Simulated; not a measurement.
# The substitutional impurity Ga_C in C (Fd-3m) at charge 0

How does the lattice of C (Fd-3m) respond to Ga_C at charge 0, and which states lie at the filling edge? The model is a cell of 128 host atoms with 1 C taken out and 1 Ga put in.

Program: an electronic-structure code. Level of theory: plane-wave PAW DFT, PBEsol; relaxation and single points of a defect supercell. Results are calculated unless marked as measured.

### 1. Set-up

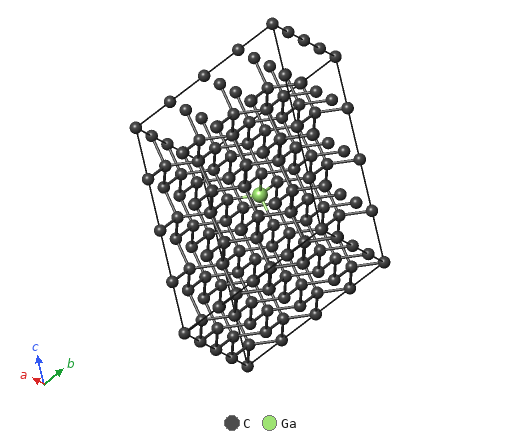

Start, viewed from a free direction; carbon dark grey, gallium green. Bonds to atoms that aren't drawn are left out. Some periodic images of atoms are drawn too.

The cell holds 128 atoms: 127 C and 1 Ga. Its edges and angles: a = 10.052 Å, b = 10.052 Å, c = 10.052 Å, α = 60.0°, β = 60.0°, γ = 60.0°. It derives from C (space group Fd-3m). Nearest the centre at fractional (0.500, 0.500, 0.500): Ga85 at 0.00 Å, C86 at 1.54 Å, C54 at 1.54 Å, C78 at 1.54 Å, C84 at 1.54 Å, C53 at 2.51 Å, C55 at 2.51 Å, C83 at 2.51 Å.

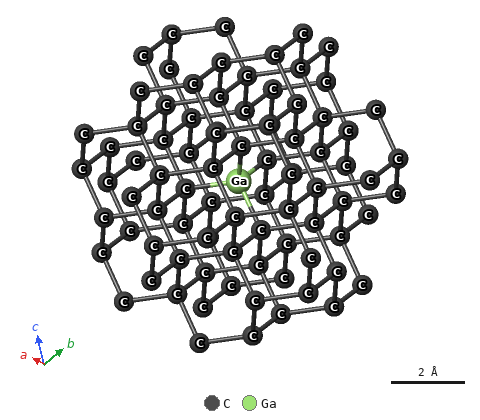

The atoms within 5 Å of the centre.

The host's dielectric constants go in as inputs: 5.87 for the electrons alone, 5.87 with the ions, from a response run on this crystal (DFPT, PBEsol) at that run's own cell.

The cell's shortest repeat is 10.1 Å.

Spin is on, and the cell's moment is fixed at 1 μB.

### 2. Relaxation, PBEsol

Each atom starts 0.05 Å or so off its site in a random direction: a symmetric start keeps its symmetry, and would miss off-centre moves and Jahn–Teller distortions. Forces are taken at one point at (¼, ¼, ¼). The electron count is odd, so at least one spin is unpaired; this run locks the moment at 1 μB.

The input, q0_M1.relax/input.yaml:

```yaml
crystal:
  lattice:
    - [0.0, 7.10752372, 7.10752372]
    - [7.10752372, 0.0, 7.10752372]
    - [7.10752372, 7.10752372, 0.0]
  atoms:
    - { symbol: C, position: [0.0, 0.0, 0.0] }
    - { symbol: C, position: [0.0625, 0.0625, 0.0625] }
[... 19 atom lines left out ...]
    - { symbol: C, position: [0.0625, 0.5625, 0.5625] }
[... 1 atom line left out ...]
    - { symbol: C, position: [0.0625, 0.5625, 0.8125] }
[... 21 atom lines left out ...]
    - { symbol: C, position: [0.3125, 0.3125, 0.5625] }
    - { symbol: C, position: [0.25, 0.25, 0.75] }
    - { symbol: C, position: [0.3125, 0.3125, 0.8125] }
[... 3 atom lines left out ...]
    - { symbol: C, position: [0.3125, 0.5625, 0.3125] }
    - { symbol: C, position: [0.25, 0.5, 0.5] }
    - { symbol: C, position: [0.3125, 0.5625, 0.5625] }
    - { symbol: C, position: [0.25, 0.5, 0.75] }
    - { symbol: C, position: [0.3125, 0.5625, 0.8125] }
[... 2 atom lines left out ...]
    - { symbol: C, position: [0.25, 0.75, 0.25] }
    - { symbol: C, position: [0.3125, 0.8125, 0.3125] }
    - { symbol: C, position: [0.25, 0.75, 0.5] }
    - { symbol: C, position: [0.3125, 0.8125, 0.5625] }
    - { symbol: C, position: [0.25, 0.75, 0.75] }
[... 6 atom lines left out ...]
    - { symbol: C, position: [0.5625, 0.0625, 0.5625] }
[... 1 atom line left out ...]
    - { symbol: C, position: [0.5625, 0.0625, 0.8125] }
[... 3 atom lines left out ...]
    - { symbol: C, position: [0.5625, 0.3125, 0.3125] }
    - { symbol: C, position: [0.5, 0.25, 0.5] }
    - { symbol: C, position: [0.5625, 0.3125, 0.5625] }
    - { symbol: C, position: [0.5, 0.25, 0.75] }
    - { symbol: C, position: [0.5625, 0.3125, 0.8125] }
[... 1 atom line left out ...]
    - { symbol: C, position: [0.5625, 0.5625, 0.0625] }
    - { symbol: C, position: [0.5, 0.5, 0.25] }
    - { symbol: C, position: [0.5625, 0.5625, 0.3125] }
    - { symbol: Ga, position: [0.5, 0.5, 0.5] }
    - { symbol: C, position: [0.5625, 0.5625, 0.5625] }
    - { symbol: C, position: [0.5, 0.5, 0.75] }
    - { symbol: C, position: [0.5625, 0.5625, 0.8125] }
[... 1 atom line left out ...]
    - { symbol: C, position: [0.5625, 0.8125, 0.0625] }
    - { symbol: C, position: [0.5, 0.75, 0.25] }
    - { symbol: C, position: [0.5625, 0.8125, 0.3125] }
    - { symbol: C, position: [0.5, 0.75, 0.5] }
    - { symbol: C, position: [0.5625, 0.8125, 0.5625] }
[... 7 atom lines left out ...]
    - { symbol: C, position: [0.8125, 0.0625, 0.5625] }
[... 4 atom lines left out ...]
    - { symbol: C, position: [0.75, 0.25, 0.25] }
    - { symbol: C, position: [0.8125, 0.3125, 0.3125] }
    - { symbol: C, position: [0.75, 0.25, 0.5] }
    - { symbol: C, position: [0.8125, 0.3125, 0.5625] }
    - { symbol: C, position: [0.75, 0.25, 0.75] }
[... 2 atom lines left out ...]
    - { symbol: C, position: [0.8125, 0.5625, 0.0625] }
    - { symbol: C, position: [0.75, 0.5, 0.25] }
    - { symbol: C, position: [0.8125, 0.5625, 0.3125] }
    - { symbol: C, position: [0.75, 0.5, 0.5] }
[... 5 atom lines left out ...]
    - { symbol: C, position: [0.75, 0.75, 0.25] }
[... 4 atom lines left out ...]
    - { symbol: C, position: [0.8125, 0.8125, 0.8125] }
  host:
    repeats: [4, 4, 4]
    atoms:
      - { symbol: C, position: [0.0, 0.0, 0.0] }
      - { symbol: C, position: [0.25, 0.25, 0.25] }
basis:
  ecutwfc: 420
  xc_grid: 2
hamiltonian:
  xc: pbesol
  pseudopotentials: { kind: paw, paw: { folder: soft_1 }, xc_functional: pbe }
kpoints:
  mp_grid: { grid: [1, 1, 1], shift: [0.25, 0.25, 0.25] }
magnetization:
  spin_polarized: true
  initial_magnetization: 1
  spin_locking: { lock_magnetization: hard }
scf:
  occupations: { method: fixed }
  max_iter: 80
output:
  forces: true
  charged_corrections:
    epsilon: 5.87
    static_epsilon: 5.87
    defect_position: [0.5, 0.5, 0.5]
relax:
  f_tol: 0.02
  max_steps: 80
  random_displacement: { amplitude: 0.05, seed: 3443 }
checkpoint:
  write: "../q0_M1.relax.run"
  compress: false
  write_wavefunctions: true
  write_every: 100000
```

On the command line:

```bash
$ dft run input.yaml --threads 4 --pin off --max-ram 7536MiB --backend cpu --events-out ev --progress --plain --runs-dir out
```

Numbers of over 12 decimals in the logs are rounded to 6 here.

The log of the run:

```text
[... repeated set-up lines and file paths are left out, and long positions are rounded to six places ...]
Engine: dft, aarch64-unknown-linux-gnu
Pseudopotentials: kind: paw
Pseudopotential: C, paw, valence charge 4, recommended cutoff 420 eV (normal), soft_1/C.paw
Pseudopotential: Ga, paw, valence charge 13, recommended cutoff 420 eV (normal), soft_1/Ga.paw
Functional definition: PBEsol
  exchange = pbesol_x
  correlation = pbesol_c
Crystal: 128 atoms, lattice volume = 718.100 Å³
Basis set: ecut = 420 eV, 14163 PW (Γ), exchange–correlation on 144×144×144 points (8 copies of the dense FFT grid, shifted against one another)
Bands: 389, of which v1, the nominal top of the filled ones, is band 261 counted from 1 (260 counted from 0)
Symmetry: 1 space group operations
k-points: 1
Non-local potential: C, projectors of the file, l = 0: 2, l = 1: 2, l = 2: 1
Non-local potential: Ga, projectors of the file, l = 0: 2, l = 1: 2, l = 2: 3, l = 3: 1
PAW form: soft (Blöchl's): semilocal exchange-correlation on the pseudo side does not see the compensation charge
PAW frozen core: C, regenerated for the run's functional, and the local potential with it (the file was generated under x = pbe(κ = 0.804, μ = 0.219515), c = pbe(β = 0.066725))
PAW frozen core: Ga, regenerated for the run's functional, and the local potential with it (the file was generated under x = pbe(κ = 0.804, μ = 0.219515), c = pbe(β = 0.066725))
PAW one-centre angular grid: C, 110 points (default); XC on 64 Gauss nodes
PAW one-centre angular grid: Ga, 590 points (default); XC on 64 Gauss nodes
Initial density: superposition of atomic densities (chi_scale 0.1, normalization cell, long waves kept (reshape's long-wave potential 0.33 eV rms))
Starting moments: Σ|m| = 1 μB on 128 of 128 sites
Initial wavefunctions: pseudopotential atomic-orbital guess
Functional: x = pbesol(κ = 0.804, μ = 0.123457), c = pbesol(β = 0.046)
SCF iter   1: F=—  HF=-35089.607937 eV  |F-HF|=—  |Δ(HF+E_count)|=         —  Δρ=7.27e-2 (↑7.27e-2 ↓7.21e-2)  dr2=1.26e2  dr2_m=8.93e-3  M=1.000 μB ∫|m|=1.002 μB  β_m=0.30  ethr=3.10e-3  ⟨swp⟩=4.0  Hψ=2640  notcnv=0  defer=238
preconditioner: auto → Resta (q_TF=auto, 2.586 Å⁻¹)  ε∞=4.3  [insulator: Δε(μ)=0.201 eV  Ē_g=17.428 eV  n_scr=180 (ndim 8)  ℏωp=31.6 eV  f_vac=0.000  ε∞_Penn≈4.3]
spin=Collinear: Resta preconditioning applied to the charge; magnetization (m = ρ↑ − ρ↓) channel mixes plain (no charge-response kernel on spin).
SCF iter   2: F=—  HF=-35067.157420 eV  |F-HF|=—  |Δ(HF+E_count)|=    2.25e1  Δρ=5.20e-2 (↑5.20e-2 ↓5.14e-2)  dr2=6.20e1  dr2_m=3.98e-3  M=1.000 μB ∫|m|=1.009 μB  β_m=0.65  ethr=3.10e-3  ⟨swp⟩=2.0  Hψ=1290  notcnv=0  defer=244
SCF iter   3: F=—  HF=-35044.764599 eV  |F-HF|=—  |Δ(HF+E_count)|=    2.24e1  Δρ=6.77e-3 (↑6.16e-3 ↓6.77e-3)  dr2=8.52e-1  dr2_m=2.13e-2  M=1.000 μB ∫|m|=1.049 μB  β_m=0.66  ethr=3.10e-3  ⟨swp⟩=3.0  Hψ=1081  notcnv=0  defer=247
SCF iter   4: F=—  HF=-35044.659089 eV  |F-HF|=—  |Δ(HF+E_count)|=   1.06e-1  Δρ=3.62e-3 (↑3.13e-3 ↓3.62e-3)  dr2=1.84e-1  dr2_m=3.17e-3  M=1.000 μB ∫|m|=1.052 μB  β_m=0.62  ethr=1.64e-4  ⟨swp⟩=2.5  Hψ=1286  notcnv=0  defer=252
SCF iter   5: F=—  HF=-35044.623357 eV  |F-HF|=—  |Δ(HF+E_count)|=   3.57e-2  Δρ=1.08e-3 (↑1.07e-3 ↓1.08e-3)  dr2=2.00e-2  dr2_m=7.77e-5  M=1.000 μB ∫|m|=1.055 μB  β_m=0.66  ethr=3.53e-5  ⟨swp⟩=2.5  Hψ=1029  notcnv=0  defer=253
SCF iter   6: F=—  HF=-35044.629074 eV  |F-HF|=—  |Δ(HF+E_count)|=   5.72e-3  Δρ=4.88e-4 (↑4.19e-4 ↓4.88e-4)  dr2=3.43e-3  dr2_m=9.58e-5  M=1.000 μB ∫|m|=1.057 μB  β_m=0.71  ethr=3.83e-6  ⟨swp⟩=2.5  Hψ=1020  notcnv=0  defer=253
SCF iter   7: F=—  HF=-35044.630191 eV  |F-HF|=—  |Δ(HF+E_count)|=   1.12e-3  Δρ=8.87e-5 (↑8.84e-5 ↓8.87e-5)  dr2=1.13e-4  dr2_m=2.34e-6  M=1.000 μB ∫|m|=1.059 μB  β_m=0.75  ethr=6.58e-7  ⟨swp⟩=3.0  Hψ=1299  notcnv=0  defer=253
SCF iter   8: F=—  HF=-35044.630300 eV  |F-HF|=—  |Δ(HF+E_count)|=   1.09e-4  Δρ=2.93e-5 (↑2.10e-5 ↓2.93e-5)  dr2=1.15e-5  dr2_m=6.29e-7  M=1.000 μB ∫|m|=1.059 μB  β_m=0.80  ethr=2.17e-8  ⟨swp⟩=2.0  Hψ=1060  notcnv=0  defer=253
SCF iter   9: F=—  HF=-35044.630306 eV  |F-HF|=—  |Δ(HF+E_count)|=   6.62e-6  Δρ=1.52e-5 (↑9.39e-6 ↓1.52e-5)  dr2=3.43e-6  dr2_m=1.88e-7  M=1.000 μB ∫|m|=1.059 μB  β_m=0.82  ethr=1.92e-9  ⟨swp⟩=4.0  Hψ=1780  notcnv=0
SCF iter  10: F=-35044.630306 eV  HF=-35044.630306 eV  |F-HF|=2.25e-7  |Δ(HF+E_count)|=   5.70e-9  Δρ=3.61e-6 (↑3.61e-6 ↓3.56e-6)  dr2=3.19e-7  dr2_m=5.18e-9  M=1.000 μB ∫|m|=1.059 μB  ethr=6.59e-10  ⟨swp⟩=3.0  Hψ=1356  notcnv=0
SCF 1 converged in 10 iterations: F = -35044.630306 eV  dr2 = 3.19e-7
  greatest PAW one-centre occupation: 0.998 electrons in one spin orbital (limit 2), on the Ga atom at site 84 (counted from 0), in its partial waves of l = 2
relax step   1: F+E_penalty+E_count = -35044.63030609 eV  Δ(F+E_penalty+E_count) = +0.000e0 eV  max|allowed force component| = 1.126e1 eV/Å  Δτ_max = 0.0000 Å  (10 SCF iters, dr2 threshold 1.00e-5 eV, accepted)
[... the SCF cycles and remarks between the steps are left out from here to the last step ...]
relax step   2: F+E_penalty+E_count = -35054.91004917 eV  Δ(F+E_penalty+E_count) = -1.028e1 eV  max|allowed force component| = 4.732e0 eV/Å  Δτ_max = 0.1289 Å  (7 SCF iters, dr2 threshold 1.00e-4 eV, accepted)
relax step   3: F+E_penalty+E_count = -35056.77547066 eV  Δ(F+E_penalty+E_count) = -1.865e0 eV  max|allowed force component| = 2.338e0 eV/Å  Δτ_max = 0.2000 Å  (7 SCF iters, dr2 threshold 1.00e-4 eV, accepted)
relax step   4: F+E_penalty+E_count = -35057.26393332 eV  Δ(F+E_penalty+E_count) = -4.885e-1 eV  max|allowed force component| = 8.254e-1 eV/Å  Δτ_max = 0.1178 Å  (8 SCF iters, dr2 threshold 1.00e-4 eV, accepted)
relax step   5: F+E_penalty+E_count = -35056.02376344 eV  Δ(F+E_penalty+E_count) = +1.240e0 eV  max|allowed force component| = 3.070e0 eV/Å  Δτ_max = 0.1481 Å  (7 SCF iters, dr2 threshold 8.49e-5 eV, rejected (line search))
relax step   6: F+E_penalty+E_count = -35057.30553261 eV  Δ(F+E_penalty+E_count) = -4.160e-2 eV  max|allowed force component| = 7.222e-2 eV/Å  Δτ_max = 0.0267 Å  (10 SCF iters, accepted)
relax step   7: F+E_penalty+E_count = -35057.30688278 eV  Δ(F+E_penalty+E_count) = -1.350e-3 eV  max|allowed force component| = 2.557e-2 eV/Å  Δτ_max = 0.0023 Å  (6 SCF iters, accepted)
relax step   8: F+E_penalty+E_count = -35057.30697291 eV  Δ(F+E_penalty+E_count) = -9.013e-5 eV  max|allowed force component| = 8.953e-3 eV/Å  Δτ_max = 0.0010 Å  (5 SCF iters, accepted)
relax step   9: F+E_penalty+E_count = -35057.30698197 eV  Δ(F+E_penalty+E_count) = -9.063e-6 eV  max|allowed force component| = 4.802e-3 eV/Å  Δτ_max = 0.0004 Å  (4 SCF iters, accepted)
relax step  10: F+E_penalty+E_count = -35057.30698551 eV  Δ(F+E_penalty+E_count) = -3.538e-6 eV  max|allowed force component| = 3.011e-3 eV/Å  Δτ_max = 0.0003 Å  (5 SCF iters, accepted)
relax step  11: F+E_penalty+E_count = -35057.30698833 eV  Δ(F+E_penalty+E_count) = -2.818e-6 eV  max|allowed force component| = 3.297e-3 eV/Å  Δτ_max = 0.0003 Å  (6 SCF iters, accepted)
SCF iter   1: F=—  HF=-35057.307709 eV  |F-HF|=—  |Δ(HF+E_count)|=         —  Δρ=1.12e-4 (↑1.74e-5 ↓1.12e-4)  dr2=1.77e-4  dr2_m=1.90e-5  M=1.000 μB ∫|m|=1.078 μB  β_m=0.30  ethr=3.25e-7  ⟨swp⟩=3.0  Hψ=946  notcnv=0  defer=241
SCF iter   2: F=—  HF=-35057.307693 eV  |F-HF|=—  |Δ(HF+E_count)|=   1.61e-5  Δρ=2.91e-5 (↑1.51e-5 ↓2.91e-5)  dr2=7.35e-6  dr2_m=1.49e-6  M=1.000 μB ∫|m|=1.078 μB  β_m=0.34  ethr=3.41e-8  ⟨swp⟩=2.0  Hψ=846  notcnv=0  defer=241
SCF iter   3: F=—  HF=-35057.306992 eV  |F-HF|=—  |Δ(HF+E_count)|=   7.01e-4  Δρ=1.44e-5 (↑9.56e-6 ↓1.44e-5)  dr2=1.75e-6  dr2_m=3.84e-7  M=1.000 μB ∫|m|=1.078 μB  β_m=0.56  ethr=1.41e-9  ⟨swp⟩=2.0  Hψ=640  notcnv=0  defer=241
SCF iter   4: F=—  HF=-35057.306992 eV  |F-HF|=—  |Δ(HF+E_count)|=   2.70e-7  Δρ=2.49e-6 (↑2.49e-6 ↓2.08e-6)  dr2=1.46e-7  dr2_m=2.69e-9  M=1.000 μB ∫|m|=1.078 μB  β_m=0.57  ethr=3.36e-10  ⟨swp⟩=2.5  Hψ=998  notcnv=0  defer=241
iter 5 did not close the SCF: its close was put off for a magnetic moment that had not settled (scf_convergence_deferred on its scf_iter line)
SCF iter   5: F=-35057.306992 eV  HF=-35057.306992 eV  |F-HF|=1.30e-9  |Δ(HF+E_count)|=   1.86e-8  Δρ=7.53e-7 (↑7.53e-7 ↓6.54e-7)  dr2=5.63e-9  dr2_m=1.11e-9  M=1.000 μB ∫|m|=1.078 μB  β_m=0.78  ethr=1.92e-11  ⟨swp⟩=3.5  Hψ=1662  notcnv=0
SCF iter   6: F=-35057.306992 eV  HF=-35057.306992 eV  |F-HF|=2.50e-9  |Δ(HF+E_count)|=  8.37e-10  Δρ=3.84e-7 (↑1.20e-7 ↓3.84e-7)  dr2=2.93e-9  dr2_m=1.98e-10  M=1.000 μB ∫|m|=1.078 μB  ethr=1.08e-12  ⟨swp⟩=1.0  Hψ=1830  notcnv=0
SCF 12 converged in 6 iterations: F = -35057.306992 eV  dr2 = 2.93e-9
relax step  12: F+E_penalty+E_count = -35057.30699188 eV  Δ(F+E_penalty+E_count) = -3.549e-6 eV  max|allowed force component| = 5.434e-3 eV/Å  Δτ_max = 0.0004 Å  (6 SCF iters, accepted)
NSCF: frozen V_eff on 1 k-points
the band table was solved once a step of the walk had ended and its energy, with any forces and stress, was formed, with the checks that follow a solve (3595 applications of the Hamiltonian). They found nothing against the state; [...]
SCF converged after 6 iterations
Stability checked in part: among states of this total moment the steps that led to this state did not find it unstable. No probe was made; neither looks for a lower state of another moment (fixed_total_moment; see scf.lower_state_search)
Magnetization: 1.0000 μB (261.0000 up, 260.0000 down)
Absolute magnetization: 1.0824 μB (∫|ρ↑−ρ↓|, with the PAW one-centre terms)
Spin contamination: 0.0008 ħ² per cell (⟨S²⟩ above its minimum at these occupations)
Per-site moments (μB) at R_I (Å): [(0.000241782, 0.634250), (0.00135762, 0.634056), (0.00024138, 0.633821), [... 125 left out ...]
Free energy (F): -35057.306992 eV
Harris-Foulkes:  -35057.306992 eV  (|F-HF|=2.50e-9)
Internal energy: -35057.306992 eV  (E = F + TS)
E sigma→0 (E₀):  -35057.306992 eV
Fermi energy:    14.119647 (↑ 14.044215, ↓ 14.119647) eV
--- Per-component energies (eV) ---
  E_band       = 2372.551257
  E_kinetic    = 11602.065048
  E_local      = -8303.680790  (includes V_loc(G=0)·N_el)
  E_nonlocal   = 2829.334033
  E_hartree    = 2594.338076
  E_xc         = -6105.124185
  E_vxc        = -7542.650217  (∫ρ·V_xc dr)
  E_paw        = -14156.902486  (= ΣΔE_a)
  E_vpaw       = -1401.195192  (= ΣTr[D̂ρ^β])
  E_aug_tail   = 0.002376  (compensation charges beyond the density's cutoff)
  E_ewald      = -23520.881804
  E_core_change = 3.542741  (= ΣΔE_core)
  E_smearing   = -0.000000  (= −TS)
  E_closure    = 0.000000  (closes the sum)
  Σ components = -35057.306992   (vs F -35057.306992, Δ=0.00e0)
--- Forces (eV/Å), atoms counted from 1 ---
  atom   1  C      0.00022488     0.00011505    -0.00004379
  atom   2  C     -0.00001285     0.00001666    -0.00008899
  [... 50 atoms left out ...]
  atom  53  C     -0.00123481     0.00023633     0.00027381
  atom  54  C      0.00254578    -0.00002069    -0.00226654
  atom  55  C     -0.00061900     0.00086172     0.00047735
  [... 5 atoms left out ...]
  atom  61  C     -0.00088749     0.00080949     0.00151388
  [... 16 atoms left out ...]
  atom  78  C      0.00227239     0.00096833     0.00141630
  atom  79  C     -0.00183088     0.00130956    -0.00055559
  [... 4 atoms left out ...]
  atom  84  C      0.00171693     0.00345876     0.00072357
  atom  85  Ga    -0.00211588    -0.00543442    -0.00159785
  atom  86  C     -0.00064362     0.00146364     0.00130560
  atom  87  C     -0.00027113     0.00045431     0.00022374
  [... 41 atoms left out ...]
  max |Σ_I F_I| component: 3.10e-5 eV/Å
--- Band table (eV) ---
  k-point 0 ↑: bands = ["-7.9240", "-7.0601", "-6.5330", "-6.5083", [... 381 left out ...] "24.6051", "24.6118", "24.6470", "24.6656"]
  k-point 0 ↓: bands = ["-7.9135", "-7.0496", "-6.5155", "-6.4983", [... 381 left out ...] "24.6174", "24.6213", "24.6587", "24.6798"]
--- Relaxed structure (12 steps of the walk, 11 accepted, 0 SCFs on fresh bases) ---
  F+E_penalty+E_count = -35057.30699188 eV   max|allowed force component| = 5.434e-3 eV/Å
  atoms:
    - { symbol: C, position: [-0.000123, -0.000349, 0.000208] }
    - { symbol: C, position: [0.062456, 0.062087, 0.062785] }
    [... 50 atoms left out ...]
    - { symbol: C, position: [0.243714, 0.500790, 0.501781] }
    - { symbol: C, position: [0.282721, 0.569469, 0.574294] }
    - { symbol: C, position: [0.242642, 0.501303, 0.754309] }
    [... 5 atoms left out ...]
    - { symbol: C, position: [0.245163, 0.752414, 0.501494] }
    [... 16 atoms left out ...]
    - { symbol: C, position: [0.572139, 0.280827, 0.572406] }
    - { symbol: C, position: [0.499909, 0.246725, 0.752509] }
    [... 4 atoms left out ...]
    - { symbol: C, position: [0.574002, 0.569442, 0.283009] }
    - { symbol: Ga, position: [0.499155, 0.503012, 0.499516] }
    - { symbol: C, position: [0.572611, 0.571528, 0.572937] }
    - { symbol: C, position: [0.501250, 0.501690, 0.753608] }
    [... 41 atoms left out ...]
```

The job ended after 7.5 min (4 threads of Arm Neoverse V1, shared host; peak memory 3.4 GiB).

[end of part 1 of 2]

[Logs are printed without paths, hosts, clocks, repeated set-up lines and the standing remarks that a program may print on its own settings, such as how far it seeks lower states.]

[Hosts, paths, dates, database ids (printed as entryN), source tags and the programs' standing remarks are cut or masked in the printed files.]

[A defect's name tells the site on which it was built; relaxed atoms can leave that site.]

[For some hosts the program warned that the k-mesh of the response run may be too coarse for force constants and the static dielectric constant; such warnings are not shown here.]
